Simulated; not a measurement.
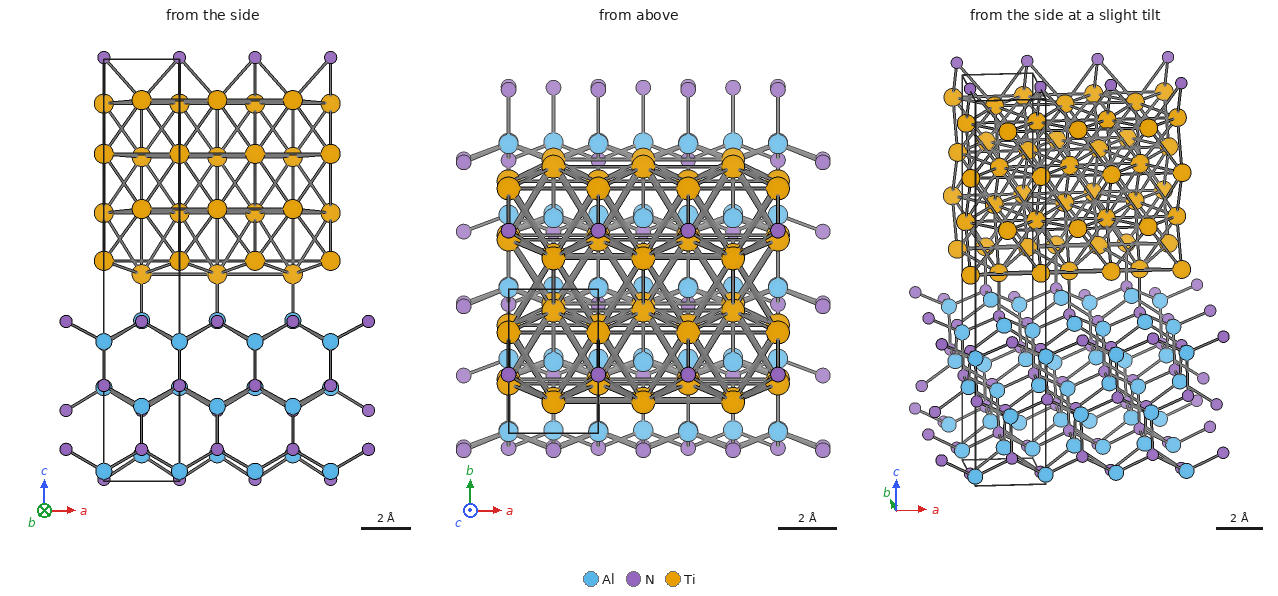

A ball-and-stick picture of a periodic stack of two materials, seen from the side, from above and from the side at a slight tilt; the box is the simulation cell in a reduced setting, and 3×2 cells are drawn in the plane (a layer on the cell's face shows at both ends).

### State the materials and surface orientations.

AlN (1 0 0) (P6_3mc, 12 atoms) and Ti (0 0 1) (P6_3/mmc, 8 atoms).

### Give the in-plane cell and the period of the stack.

The in-plane vectors are 3.13 and 5.02 Å long, those of AlN, to which Ti is strained; the stack repeats after 17.5 Å.

The atoms and the stacking vector were relaxed with the program, DFT PBE, scalar-relativistic, plane waves, PAW, the in-plane cell held. The two parents, named as they started, are listed structures, not always the stable forms, and thin layers can change their stacking on relaxation.

Cost: the PBE cell relaxation behind this (20 atoms in its input) took 8.7 min (wall time) on 4 threads of Intel Xeon at 2.7 GHz, with a peak memory of 1.5 GiB. The host was shared, so the time is rough. The program was a development build.
